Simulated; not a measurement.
# C₂H₃FOSi: one molecule under many settings

Aim: run C₂H₃FOSi under a spread of inputs, and see what each costs and gives.

Method: the settings change from run to run; program: unnamed code, Gaussian basis.

## (1) The molecule

The geometry comes from an earlier relaxation with PBE0-D4 in a triple-zeta def2 set; it is a stationary point, not always the lowest conformer.

SMILES `FC1=C[SiH2]O1`, 8 atoms, charge 0, spin multiplicity 1.

Atoms are counted from 1 here; the program's logs count them from 0.

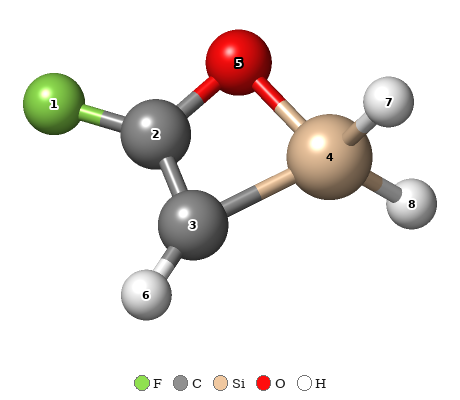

The geometry (fluorine green, carbon grey, silicon light orange, oxygen red, hydrogen white); atoms are numbered from 1 in the order of the file.

## (2) B97M-V/def2-SVPD

Options: atoms shaken by 0.08 Å.

File in.yaml:

```yaml
crystal:
  periodic: [false, false, false]
  atoms:
    - {symbol: F, position_ang: [-0.375080, 1.518447, 1.817817]}
    - {symbol: C, position_ang: [-0.295951, 0.633299, 0.800938]}
    - {symbol: C, position_ang: [0.798624, -0.278908, 0.682028]}
    - {symbol: Si, position_ang: [-0.229873, -0.411277, -0.852552]}
    - {symbol: O, position_ang: [-0.944462, 0.799649, -0.235659]}
    - {symbol: H, position_ang: [1.489732, -0.491174, 1.110210]}
    - {symbol: H, position_ang: [0.498378, -0.166056, -2.237040]}
    - {symbol: H, position_ang: [-0.928906, -1.816585, -1.247282]}
basis:
  gaussian: {orbitals: def2-SVPD}
hamiltonian: {xc: {name: B97M-V}}
output: {forces: true}
```

The run is started by

```sh
$ dft run in.yaml --threads 2 --pin off --events-out ev --progress --plain --max-ram 4352MiB
```

Log, shortened:

```text
Functional definition: B97M-V
  name "B97M-V"
  cite "Mardirossian & Head-Gordon, J. Chem. Phys. 142, 074111 (2015) doi:10.1063/1.4907719"
  cite "Becke, J. Chem. Phys. 107, 8554 (1997) doi:10.1063/1.475007"
  cite "Vydrov & Van Voorhis, J. Chem. Phys. 133, 244103 (2010) doi:10.1063/1.3521275"
  # Of w^i u^j: cxij and so on, Table III.
[...]
  gx(w, u) = cx00 + cx01*u + cx02*u^2 + (cx10 + cx11*u)*w
  gss(w, u) = css00 + css02*u^2 + css10*w + (css32*w^3 + css42*w^4)*u^2
  gos(w, u) = cos00 + cos01*u + cos03*u^3 + cos10*w + cos32*w^3*u^2
[...]
      + integral(e_c_pw_mod_opposite_spin*gos(b97_w_opposite, b97_u_opposite)) + vv10(b, c)
1128 factors; their error is unknown
[...]
mean field -14748.68817713 eV, -542.0042934897 hartree, gradient 3.4e-5 eV, S^2 0.000000; 0 other end points of the search recorded, 0 dependent functions left out
[...]
reference -14748.68825048 eV, -542.0042961853 hartree; 23, 23 occupied and 111, 111 virtual orbitals, 1128 factors
Total energy: -14748.68825048 eV, -542.0042961853 hartree
Atom 0 at    -0.375080     1.518447     1.817817 Å, force    -1.082150    -0.351079    -0.946920 eV/Å
Atom 1 at    -0.295951     0.633299     0.800938 Å, force     8.728607    -0.804443     7.364298 eV/Å
Atom 2 at     0.798624    -0.278908     0.682028 Å, force   -19.500402     6.379344   -11.007343 eV/Å
Atom 3 at    -0.229873    -0.411277    -0.852552 Å, force     5.616277    -8.737950    -5.901607 eV/Å
Atom 4 at    -0.944462     0.799649    -0.235659 Å, force    -8.098319     6.224604    -1.546375 eV/Å
Atom 5 at     1.489732    -0.491174     1.110210 Å, force    15.018863    -4.740426    10.121863 eV/Å
Atom 6 at     0.498378    -0.166056    -2.237040 Å, force    -0.738169     0.375870     1.120822 eV/Å
Atom 7 at    -0.928906    -1.816585    -1.247282 Å, force     0.055292     1.654080     0.795263 eV/Å
Dipole moment:    -0.019748    -0.099699    -0.098936 e Å
```

Run time: 9.5 s. Hardware: 2 threads of Arm Neoverse V2, shared host.

Largest force 23.284 eV/Å, dipole 0.68 D.

## (3) PBE0/aug-cc-pVDZ

Options: charge -1, multiplicity 2, atoms shaken by 0.08 Å, D3(BJ) with three-body dispersion, the search for lower states set to off.

File in.yaml:

```yaml
crystal:
  periodic: [false, false, false]
  atoms:
    - {symbol: F, position_ang: [-0.533727, 1.599257, 1.869278]}
    - {symbol: C, position_ang: [-0.156430, 0.544628, 0.828638]}
    - {symbol: C, position_ang: [0.888357, -0.225019, 0.815419]}
    - {symbol: Si, position_ang: [0.003158, -0.414148, -1.019060]}
    - {symbol: O, position_ang: [-1.102656, 0.719444, -0.329433]}
    - {symbol: H, position_ang: [1.607380, -0.561510, 1.492846]}
    - {symbol: H, position_ang: [0.591128, -0.154446, -2.096874]}
    - {symbol: H, position_ang: [-0.898540, -1.712474, -1.194846]}
basis:
  gaussian: {orbitals: aug-cc-pVDZ}
total_charge: -1
magnetization: {spin_polarized: true, initial_magnetization: 1}
hamiltonian: {xc: {name: PBE0}, dispersion: d3bjatm}
scf: {lower_state_search: off}
output: {forces: true}
```

Launched as before.

Log, shortened:

```text
Functional definition: PBE0
  name "PBE0"
  cite "Adamo & Barone, J. Chem. Phys. 110, 6158 (1999) doi:10.1063/1.478522"
  cite "Perdew, Burke & Ernzerhof, Phys. Rev. Lett. 77, 3865 (1996) doi:10.1103/PhysRevLett.77.3865"
  parent pbe
[...]
1437 factors; integrals over basis functions are off by at most 4.4e-4 eV
[...]
mean field -14751.31163743 eV, -542.1007038772 hartree, gradient 6.5e-6 eV, S^2 0.751253; 0 other end points of the search recorded, 0 dependent functions left out
[...]
reference -14751.31167934 eV, -542.1007054174 hartree; 24, 23 occupied and 122, 123 virtual orbitals, 1437 factors
Total energy: -14751.44221913 eV, -542.1055026665 hartree
Atom 0 at    -0.533727     1.599257     1.869278 Å, force     0.441498    -2.266778    -1.883385 eV/Å
Atom 1 at    -0.156430     0.544628     0.828638 Å, force    -3.143772     4.700650     1.283653 eV/Å
Atom 2 at     0.888357    -0.225019     0.815419 Å, force    -2.281288     0.056030    -2.888501 eV/Å
Atom 3 at     0.003158    -0.414148    -1.019060 Å, force    -3.115503    -5.112419     5.350353 eV/Å
Atom 4 at    -1.102656     0.719444    -0.329433 Å, force     2.761012    -0.029633     3.289003 eV/Å
Atom 5 at     1.607380    -0.561510     1.492846 Å, force     1.151624    -0.387807     0.788664 eV/Å
Atom 6 at     0.591128    -0.154446    -2.096874 Å, force     3.380574     2.046880    -6.001634 eV/Å
Atom 7 at    -0.898540    -1.712474    -1.194846 Å, force     0.805855     0.993077     0.061847 eV/Å
Dipole moment:    -0.315699     0.609256     0.407521 e Å
Checks for a lower state left out: stability, starts, cluster_reference, orbital_swaps, neighbouring_geometries, increment
```

Run time: 9 s. Hardware: 2 threads of Arm Neoverse V2, shared host.

Largest force 8.029 eV/Å, ⟨S²⟩ 0.751.

## (4) rPW86-PBE/cc-pVDZ

Set apart from the defaults: atoms shaken by 0.08 Å, the search for lower states set to full.

File in.yaml:

```yaml
crystal:
  periodic: [false, false, false]
  atoms:
    - {symbol: F, position_ang: [-0.460629, 1.614361, 1.756889]}
    - {symbol: C, position_ang: [-0.243198, 0.596220, 0.732300]}
    - {symbol: C, position_ang: [0.688063, -0.373147, 0.677792]}
    - {symbol: Si, position_ang: [0.043032, -0.523603, -0.966750]}
    - {symbol: O, position_ang: [-0.985787, 0.772216, -0.377696]}
    - {symbol: H, position_ang: [1.690584, -0.525578, 1.296275]}
    - {symbol: H, position_ang: [0.477598, -0.039729, -2.204391]}
    - {symbol: H, position_ang: [-0.813857, -1.736585, -1.212441]}
basis:
  gaussian: {orbitals: cc-pVDZ}
hamiltonian: {xc: {name: rPW86-PBE}}
scf: {lower_state_search: full}
output: {forces: true}
```

The command is unchanged.

Log, shortened:

```text
Functional definition: rPW86-PBE
  name "rPW86-PBE"
  cite "Murray, Lee & Langreth, J. Chem. Theory Comput. 5, 2754 (2009) doi:10.1021/ct900365q"
  cite "Perdew, Burke & Ernzerhof, Phys. Rev. Lett. 77, 3865 (1996) doi:10.1103/PhysRevLett.77.3865"
  parent pbe
[...]
1043 factors; their error is unknown
[...]
mean field -14783.73017900 eV, -543.2920633062 hartree, gradient 3.2e-5 eV, S^2 0.000000; 0 other end points of the search recorded, 0 dependent functions left out
[...]
reference -14783.73026230 eV, -543.2920663674 hartree; 23, 23 occupied and 66, 66 virtual orbitals, 1043 factors
Total energy: -14783.73026230 eV, -543.2920663674 hartree
Atom 0 at    -0.460629     1.614361     1.756889 Å, force     0.260203    -2.099390    -1.813839 eV/Å
Atom 1 at    -0.243198     0.596220     0.732300 Å, force    -0.414644     3.613061     2.580232 eV/Å
Atom 2 at     0.688063    -0.373147     0.677792 Å, force     3.727060    -0.482149     2.391994 eV/Å
Atom 3 at     0.043032    -0.523603    -0.966750 Å, force    -1.432756    -2.516469    -1.057552 eV/Å
Atom 4 at    -0.985787     0.772216    -0.377696 Å, force    -0.979485     0.559470     0.802143 eV/Å
Atom 5 at     1.690584    -0.525578     1.296275 Å, force    -2.464735     0.256633    -1.076391 eV/Å
Atom 6 at     0.477598    -0.039729    -2.204391 Å, force     1.238024     0.712873    -1.745467 eV/Å
Atom 7 at    -0.813857    -1.736585    -1.212441 Å, force     0.066333    -0.044029    -0.081119 eV/Å
Dipole moment:     0.350329    -0.305870    -0.269927 e Å
```

Run time: 3.4 s. Hardware: 2 threads of Arm Neoverse V2, shared host.

Largest force 4.459 eV/Å, dipole 2.58 D.

## (5) r2SCAN0/def2-SVPD

Options: D3(BJ) with three-body dispersion.

File in.yaml:

```yaml
crystal:
  periodic: [false, false, false]
  atoms:
    - {symbol: F, position_ang: [-0.433502, 1.551466, 1.752570]}
    - {symbol: C, position_ang: [-0.196408, 0.702586, 0.786851]}
    - {symbol: C, position_ang: [0.742705, -0.249085, 0.649908]}
    - {symbol: Si, position_ang: [-0.102300, -0.513889, -0.942303]}
    - {symbol: O, position_ang: [-1.035189, 0.785766, -0.263916]}
    - {symbol: H, position_ang: [1.530625, -0.532563, 1.323245]}
    - {symbol: H, position_ang: [0.535151, -0.092161, -2.209383]}
    - {symbol: H, position_ang: [-0.948983, -1.709119, -1.152571]}
basis:
  gaussian: {orbitals: def2-SVPD}
hamiltonian: {xc: {name: r2SCAN0}, dispersion: d3bjatm}
output: {forces: true}
```

The command is unchanged.

Log, shortened:

```text
Functional definition: r2SCAN0
  name "r2SCAN0"
  cite "Bursch, Neugebauer, Ehlert & Grimme, J. Chem. Phys. 156, 134105 (2022) doi:10.1063/5.0086040"
  cite "Furness, Kaplan, Ning, Perdew & Sun, J. Phys. Chem. Lett. 11, 8208 (2020) doi:10.1021/acs.jpclett.0c02405"
  cite "Furness, Kaplan, Ning, Perdew & Sun, J. Phys. Chem. Lett. 11, 9248 (2020) doi:10.1021/acs.jpclett.0c03077"
  parent r2scan
[...]
1145 factors; their error is unknown
[...]
mean field -14751.26251976 eV, -542.0988988364 hartree, gradient 1.8e-5 eV, S^2 0.000000; 0 other end points of the search recorded, 0 dependent functions left out
[...]
reference -14751.26253106 eV, -542.0988992517 hartree; 23, 23 occupied and 111, 111 virtual orbitals, 1145 factors
Total energy: -14751.30938449 eV, -542.1006210834 hartree
Atom 0 at    -0.433502     1.551466     1.752570 Å, force     0.046052    -0.127450    -0.130056 eV/Å
Atom 1 at    -0.196408     0.702586     0.786851 Å, force    -0.295155     0.285965     0.023892 eV/Å
Atom 2 at     0.742705    -0.249085     0.649908 Å, force    -0.036570     0.023488    -0.015859 eV/Å
Atom 3 at    -0.102300    -0.513889    -0.942303 Å, force     0.181510    -0.461266    -0.449764 eV/Å
Atom 4 at    -1.035189     0.785766    -0.263916 Å, force    -0.020302     0.284820     0.406026 eV/Å
Atom 5 at     1.530625    -0.532563     1.323245 Å, force     0.132780    -0.039807     0.124887 eV/Å
Atom 6 at     0.535151    -0.092161    -2.209383 Å, force    -0.010041     0.010632     0.024892 eV/Å
Atom 7 at    -0.948983    -1.709119    -1.152571 Å, force     0.001725     0.023619     0.015982 eV/Å
Dipole moment:     0.240142    -0.340495    -0.183704 e Å
```

Wall time 4.8 s (2 threads of Arm Neoverse V2, shared host).

Largest force 0.669 eV/Å, dipole 2.19 D.

## (6) revPBE/aug-cc-pVTZ

Set apart from the defaults: charge +1, multiplicity 2, D4 dispersion, relativity set to scalar.

Changes to in.yaml since step 5:

```diff
@@ -12,4 +12,5 @@
 basis:
-  gaussian: {orbitals: def2-SVPD}
-hamiltonian: {xc: {name: r2SCAN0}, dispersion: d3bjatm}
-output: {forces: true}
+  gaussian: {orbitals: aug-cc-pVTZ}
+total_charge: 1
+magnetization: {spin_polarized: true, initial_magnetization: 1}
+hamiltonian: {xc: {name: revPBE}, dispersion: d4, pseudopotentials: {relativity: scalar}}
```

Same command.

Log:

```text
Functional definition: revPBE
  name "revPBE"
  cite "Zhang & Yang, Phys. Rev. Lett. 80, 890 (1998) doi:10.1103/PhysRevLett.80.890"
  cite "Perdew, Burke & Ernzerhof, Phys. Rev. Lett. 77, 3865 (1996) doi:10.1103/PhysRevLett.77.3865"
  parameter kappa = 1.245
  parameter beta = 0.06672455060314922
  exchange = pbe_x(kappa = kappa, mu = beta*pi^2/3)
  correlation = pbe_c(beta = beta)
1345 factors; their error is unknown
mean field evaluation 1: about -14749.7285 eV, gradient 7.1e1 eV
mean field evaluation 2: about -14521.9188 eV, gradient 2.0e2 eV
mean field evaluation 4: about -14758.5267 eV, gradient 5.6e1 eV
mean field evaluation 8: about -14772.8342 eV, gradient 1.5e0 eV
mean field evaluation 16: about -14772.8091 eV, gradient 9.2e-4 eV
mean field -14772.80911990 eV, -542.8907217868 hartree, gradient 4.2e-5 eV, S^2 0.753874; 1 other end points of the search recorded, 0 dependent functions left out
reference -14772.80918363 eV, -542.8907241288 hartree; 23, 22 occupied and 280, 281 virtual orbitals, 1345 factors
Total energy: -14773.26449545 eV, -542.9074565293 hartree
Relativity: scalar
```

Wall time 12 s (2 threads of Arm Neoverse V2, shared host); peak memory 0.54 GiB.

⟨S²⟩ 0.754.

[end of part 1 of 2]
